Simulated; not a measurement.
# How the atoms sit in AlCuCl₄

AlCuCl₄ (space group P4̄2c, No. 112), with a = 5.438 Å and c = 10.001 Å. Cell and atoms were relaxed with r²SCAN.

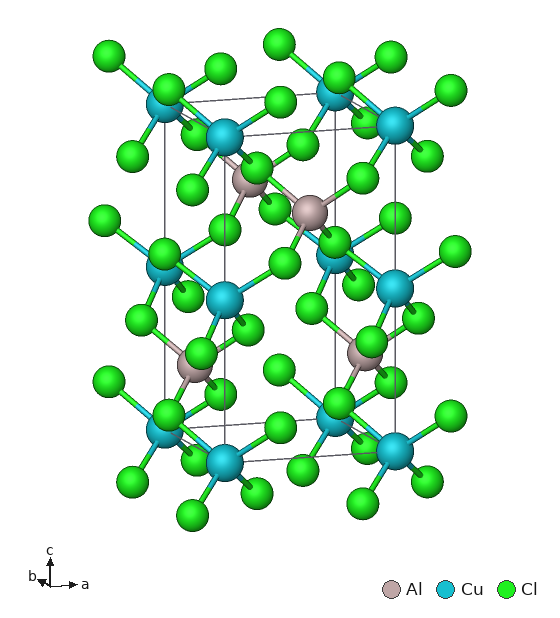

Thin lines mark the conventional cell. Atoms beyond the cell are drawn where they complete the neighbours of those inside.

## Read from the plot

1. By how many Cl atoms is Al surrounded, and in which shape?
2. By how many Cl atoms is Cu surrounded, and in which shape?
3. And seen from Cl: to which atoms is it bound?

## Answers

1. Four Cl, at the corners of a tetrahedron, 2.16 Å away.
2. Four Cl, at the corners of a tetrahedron, 2.32 Å away.
3. To one Al and one Cu.

The run says nothing on whether this crystal structure is the stable one.

Cost of the run (cell relaxation, r2SCAN, AlCuCl4, 12 atoms, k-mesh 5×5×3, cutoff 500 eV): 1.8 min of wall time on 1 thread of Arm Neoverse V2, shared host.
